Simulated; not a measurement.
**SnSeS: single-point calculation**

System: SnSeS (P3m1, 3 atoms in the cell).
Method: DFT PBE, scalar-relativistic, plane waves, PAW; levels and slopes on a dense k mesh at the converged density, no spin polarisation.

The structure derives from a Materials Project entry. Figures and captions count atoms from 1; the log counts them from 0 in places.

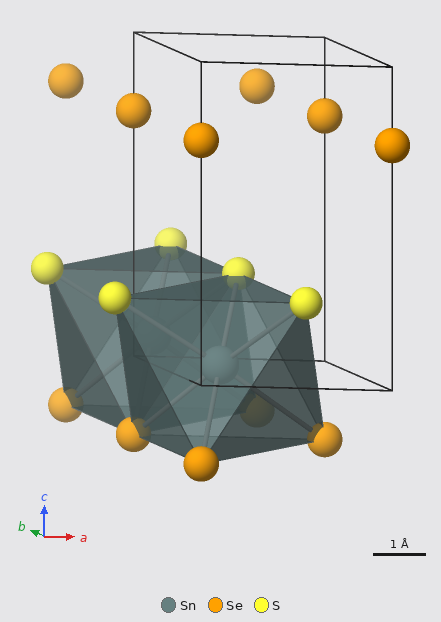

Figure 1. The structure (polyhedral view of the cell of the calculation, repeated 1 × 2 × 1, seen slightly off an axis; polyhedra are completed across the faces of the cell).

Summary:

| quantity | value |
| --- | --- |
| outcome | converged |
| space group (tolerance 0.01 Å) | P3m1 (156) |
| electrons treated | 36 |
| free energy | −12396.3801 eV |
| Fermi energy | 6.927 eV |
| gap on the k-point mesh | 0.98 eV |
| pressure | 1.97 GPa |
| largest force (length of the vector) | 0.263 eV/Å |
| hardware | 1 thread of Arm Neoverse N1, 98 GiB of memory available, shared host |
| wall time | 3.9 min |
| peak memory | 0.79 GiB |

Input:
```yaml
crystal:
  lattice:
    - [3.76020271, 0.0, 0.0]
    - [-1.88010135, 3.25643107, 0.0]
    - [0.0, 0.0, 6.36402501]
  atoms:
    - { symbol: Sn, position: [0.33333333, 0.66666667, 0.00764606] }
    - { symbol: Se, position: [0.0, 0.0, 0.7577104] }
    - { symbol: S, position: [0.66666667, 0.33333333, 0.23464454] }
basis:
  ecutwfc: 420
kpoints:
  mp_grid: { grid: [12, 12, 6] }
hamiltonian:
  xc: pbe
  pseudopotentials: { kind: paw }
scf:
  occupations: { method: gaussian, width: 0.05 }
output:
  forces: true
  eigenvalues: true
  eigenstates:
    nscf_kmesh: { grid: [24, 24, 12] }
    top_band: c6
    de_dk: true
    localisation: true
  stress: true
checkpoint:
  write: ck
  compress: false
  write_wavefunctions: false
  write_every: 100000
```

Launched with:
```bash
dft run input.yaml --threads 1 --pin off --max-ram 3072MiB --backend cpu --events-out ev --progress --plain --runs-dir out
```

Log:
```
Engine: dft, aarch64-unknown-linux-gnu
Pseudopotentials: kind: paw
Pseudopotential: Sn, paw, valence charge 14, recommended cutoff 420 eV (normal), Sn.paw
Pseudopotential: Se, paw, valence charge 16, recommended cutoff 420 eV (normal), Se.paw
Pseudopotential: S, paw, valence charge 6, recommended cutoff 420 eV (normal), S.paw
Functional definition: PBE
  parameter kappa = 0.804
  parameter beta = 0.06672455060314922
  exchange = pbe_x(kappa = kappa, mu = beta*pi^2/3)
  correlation = pbe_c(beta = beta)
Crystal: 3 atoms, lattice volume = 77.926 Å³
Basis set: ecut = 420 eV, 1533 PW (Γ), exchange–correlation on 54×54×90 points (8 copies of the dense FFT grid, shifted against one another)
Bands: 22, of which v1, the nominal top of the filled ones, is band 18 counted from 1 (17 counted from 0)
Symmetry: 6 space group operations
Space group: P3m1 (ITA 156), of the structure as read, at distance tolerance 4.3e-5 Å
k-points: 100 of 864 (time reversal used)
Non-local potential: Sn, projectors of the file, l = 0: 2, l = 1: 2, l = 2: 2, l = 3: 2
Non-local potential: Se, projectors of the file, l = 0: 2, l = 1: 2, l = 2: 3, l = 3: 1
Non-local potential: S, projectors of the file, l = 0: 2, l = 1: 2, l = 2: 2
PAW form: soft (Blöchl's): semilocal exchange-correlation on the pseudo side does not see the compensation charge
PAW one-centre angular grid: Sn, 590 points (default); XC on 64 Gauss nodes
PAW one-centre angular grid: Se, 590 points (default); XC on 64 Gauss nodes
PAW one-centre angular grid: S, 110 points (default); XC on 64 Gauss nodes
Initial density: superposition of atomic densities (neutral atoms: chi_scale 0, normalization atom), corrected by the library's trained network
Initial wavefunctions: pseudopotential atomic-orbital guess
Functional: x = pbe(κ = 0.804, μ = 0.2195149727645171), c = pbe(β = 0.06672455060314922)
SCF iter   1: F=—  HF=-12396.381570 eV  |F-HF|=—  |Δ(HF+E_count)|=         —  Δρ=1.55e-3  dr2=4.17e-3  ethr=1.77e-3  ⟨swp⟩=6.2  Hψ=10864  notcnv=0
preconditioner: auto → Resta (q_TF=auto, 2.399 Å⁻¹)  ε∞=2.9  [insulator: Δε(μ)=1.009 eV  Ē_g=15.756 eV  σ=0.050 eV  W_gap=1.00  n_scr=22 (ndim 8)  ℏωp=21.4 eV  f_vac=0.101  D(μ)=0.00/eV (n_scr^D=0)  ε∞_Penn≈2.9]
SCF iter   2: F=—  HF=-12396.380031 eV  |F-HF|=—  |Δ(HF+E_count)|=   1.54e-3  Δρ=6.81e-4  dr2=2.22e-4  ethr=1.16e-5  ⟨swp⟩=2.6  Hψ=4472  notcnv=0
SCF iter   3: F=—  HF=-12396.380110 eV  |F-HF|=—  |Δ(HF+E_count)|=   7.90e-5  Δρ=3.72e-4  dr2=6.20e-5  ethr=6.17e-7  ⟨swp⟩=2.0  Hψ=4000  notcnv=0
SCF iter   4: F=—  HF=-12396.380101 eV  |F-HF|=—  |Δ(HF+E_count)|=   9.15e-6  Δρ=9.74e-5  dr2=4.67e-6  ethr=1.72e-7  ⟨swp⟩=2.0  Hψ=2852  notcnv=0
SCF iter   5: F=—  HF=-12396.380107 eV  |F-HF|=—  |Δ(HF+E_count)|=   6.05e-6  Δρ=1.77e-5  dr2=3.10e-7  ethr=1.30e-8  ⟨swp⟩=2.0  Hψ=3009  notcnv=0
SCF iter   6: F=—  HF=-12396.380107 eV  |F-HF|=—  |Δ(HF+E_count)|=   2.72e-7  Δρ=6.94e-6  dr2=4.89e-8  ethr=8.61e-10  ⟨swp⟩=2.0  Hψ=2850  notcnv=0
SCF iter   7: F=—  HF=-12396.380107 eV  |F-HF|=—  |Δ(HF+E_count)|=   8.25e-8  Δρ=1.77e-6  dr2=4.28e-9  ethr=1.36e-10  ⟨swp⟩=2.0  Hψ=2945  notcnv=0
SCF iter   8: F=—  HF=-12396.380107 eV  |F-HF|=—  |Δ(HF+E_count)|=   2.89e-9  Δρ=5.87e-7  dr2=4.55e-10  ethr=1.19e-11  ⟨swp⟩=2.0  Hψ=4000  notcnv=0
SCF iter   9: F=—  HF=-12396.380107 eV  |F-HF|=—  |Δ(HF+E_count)|=  3.40e-10  Δρ=1.70e-7  dr2=2.66e-11  ethr=1.26e-12  ⟨swp⟩=2.0  Hψ=4000  notcnv=0
SCF iter  10: F=-12396.380107 eV  HF=-12396.380107 eV  |F-HF|=1.82e-12  |Δ(HF+E_count)|=  4.00e-11  Δρ=2.98e-8  dr2=9.05e-13  ethr=1.00e-12  ⟨swp⟩=6.0  Hψ=9443  notcnv=0
SCF 1 converged in 10 iterations: F = -12396.380107 eV  dr2 = 9.05e-13
  greatest PAW one-centre occupation: 1.000 electrons in one spin orbital (limit 2), on the Se atom at site 1 (counted from 0), in its partial waves of l = 2
```

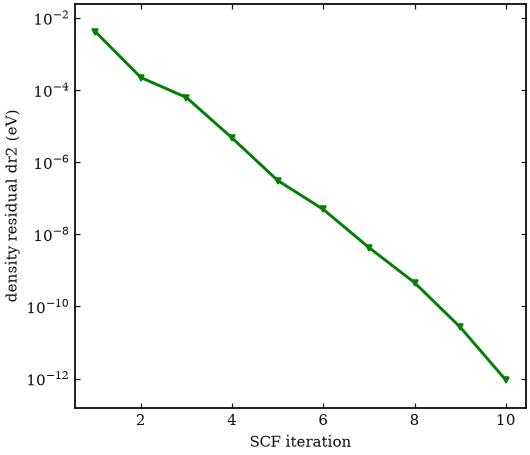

Figure 2. Convergence of the self-consistent field: density residual dr2 against the SCF iteration. The residual falls at every step.

```
NSCF: frozen V_eff on 667 k-points
SCF converged after 10 iterations
Free energy (F): -12396.380107 eV
Harris-Foulkes:  -12396.380107 eV  (|F-HF|=1.82e-12)
Internal energy: -12396.380107 eV  (E = F + TS)
E sigma→0 (E₀):  -12396.380107 eV
Fermi energy:    6.927009 eV
--- Per-component energies (eV) ---
  E_band       = -524.742004
  E_kinetic    = 412.368253
  E_local      = -4404.425470  (includes V_loc(G=0)·N_el)
  E_nonlocal   = -597.837800
  E_hartree    = 2247.349153
  E_xc         = -582.067650
  E_vxc        = -279.749646  (∫ρ·V_xc dr)
  E_paw        = -6653.423096  (= ΣΔE_a)
  E_vpaw       = -149.795064  (= ΣTr[D̂ρ^β])
  E_aug_tail   = -0.000601  (compensation charges beyond the density's cutoff)
  E_ewald      = -2818.342898
  E_smearing   = -0.000000  (= −TS)
  E_closure    = 0.000000  (closes the sum)
  Σ components = -12396.380107   (vs F -12396.380107, Δ=0.00e0)
--- Forces (eV/Å), atoms counted from 1 ---
  atom   1  Sn    -0.00000000    -0.00000000     0.02895773
  atom   2  Se    -0.00000000     0.00000000    -0.26282099
  atom   3  S      0.00000000    -0.00000000     0.23386393
  max |Σ_I F_I| component: 6.66e-7 eV/Å
--- Stress (GPa, compression-positive) ---
        1.864922      -0.000000       0.000000
       -0.000000       1.864922      -0.000000
        0.000000      -0.000000       2.180426
  P = ⅓ Tr σ = 1.9701 GPa (19.701 kbar)
--- Band table (eV; the first three rows and the last of 100) ---
  k-point 0: bands = ["-40.1116", "-40.1116", "-40.0883", "-40.0883", "-40.0789", "-14.6814", "-14.6814", "-14.6463", "-14.6281", "-14.6281", "-7.2408", "-5.5406", "0.7656", "5.5009", "5.5009", "6.1179", "6.3895", "6.3895", "7.7946", "9.7472", "11.3436", "11.3436"]
  k-point 1: bands = ["-40.1116", "-40.1116", "-40.0883", "-40.0883", "-40.0789", "-14.6814", "-14.6814", "-14.6463", "-14.6281", "-14.6281", "-7.2189", "-5.5881", "0.9015", "5.4971", "5.4971", "5.6834", "6.4005", "6.4005", "8.1379", "9.7548", "11.3049", "11.3049"]
  k-point 2: bands = ["-40.1116", "-40.1116", "-40.0883", "-40.0883", "-40.0789", "-14.6814", "-14.6814", "-14.6462", "-14.6281", "-14.6281", "-7.1719", "-5.6850", "1.2078", "4.9971", "5.4899", "5.4899", "6.4227", "6.4227", "8.6080", "9.7668", "11.2297", "11.2297"]
  k-point 99: bands = ["-40.1112", "-40.1112", "-40.0884", "-40.0884", "-40.0785", "-14.7008", "-14.6989", "-14.6272", "-14.6264", "-14.6088", "-5.1179", "-5.0672", "-0.7313", "2.4107", "2.6170", "2.9760", "5.8176", "5.9785", "8.8903", "11.4618", "11.5283", "13.0392"]
--- Fermi surface from the table of eigenstates not read: on its mesh, or on one of the eight of every second point, the electrons fill whole bands (an insulator's do; a metal wants a denser output.eigenstates.nscf_kmesh) ---
```

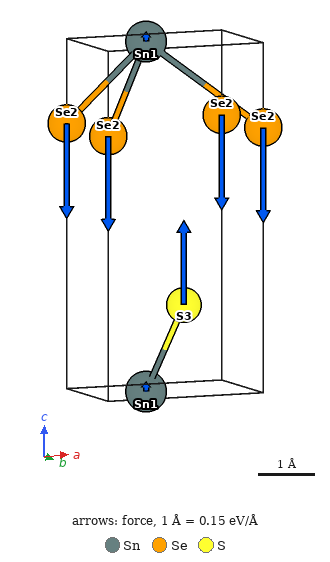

Figure 3. Forces on the atoms as blue arrows (ball-and-stick view of the cell of the calculation, seen at an oblique angle; atoms are numbered from 1 in the order of the input). The largest act on Se2 (0.26 eV/Å); S3 (0.23 eV/Å). The geometry is not a stationary point of this energy.

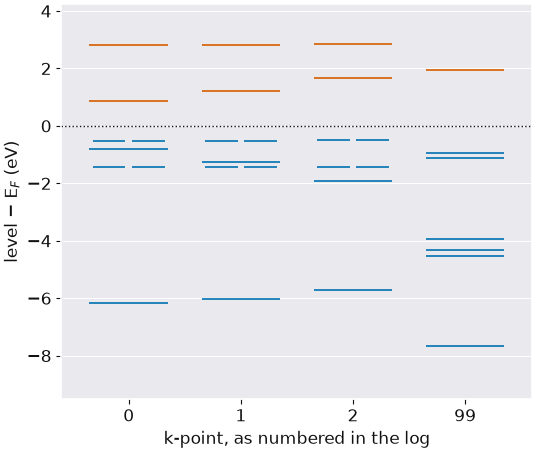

Figure 4. Kohn–Sham levels near the Fermi level (dotted) at the few k-points that the log prints; levels within 0.02 eV of each other stand side by side. Among these points the highest filled and lowest empty levels are 1.37 eV apart; the gap on the full mesh, 0.98 eV, has an edge at a point that isn't printed.
